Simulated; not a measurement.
# The crystal structure of K₃ClO

K₃ClO in the orthorhombic space group Pnma, a = 7.414 Å, b = 10.350 Å and c = 7.281 Å. Cell and atoms were relaxed with PBE.

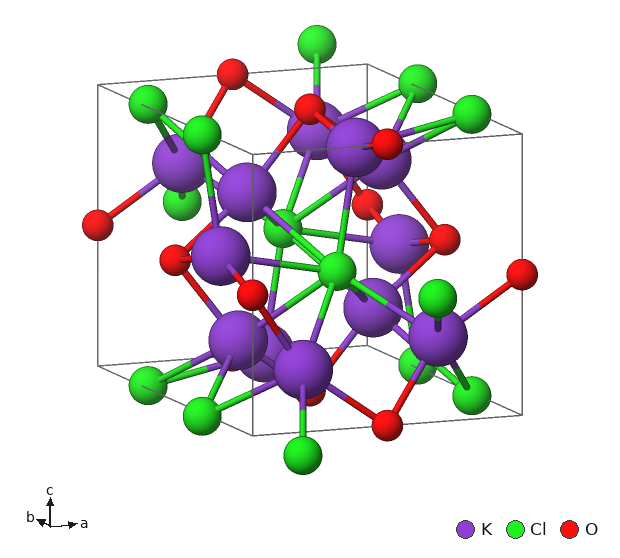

The frame is the conventional cell. Atoms beyond the cell are drawn where they complete the neighbours of those inside.

Of the 12 K atoms in the cell, 4 have two O and two Cl neighbours, two at 2.65 Å and two at 3.21–3.26 Å. The other 8 have three Cl and two O neighbours, two at 2.66–2.67 Å and three at 3.22–3.63 Å, at the corners of a distorted square pyramid. Each Cl is bound to eight K. Each O is bound to six K. The bonds link all atoms into one three-dimensional net.

The conventional cell holds 4 formula units in 558.8 Å³, which makes a density of 2.01 g/cm³. Whether K₃ClO takes this structure at room conditions isn't tested here.

Cost of the run (cell relaxation, PBE, K3ClO, 20 atoms, k-mesh 4×3×4, cutoff 420 eV): 40 s of wall time on 4 threads of AMD EPYC 9R45 (Zen 5), shared host.
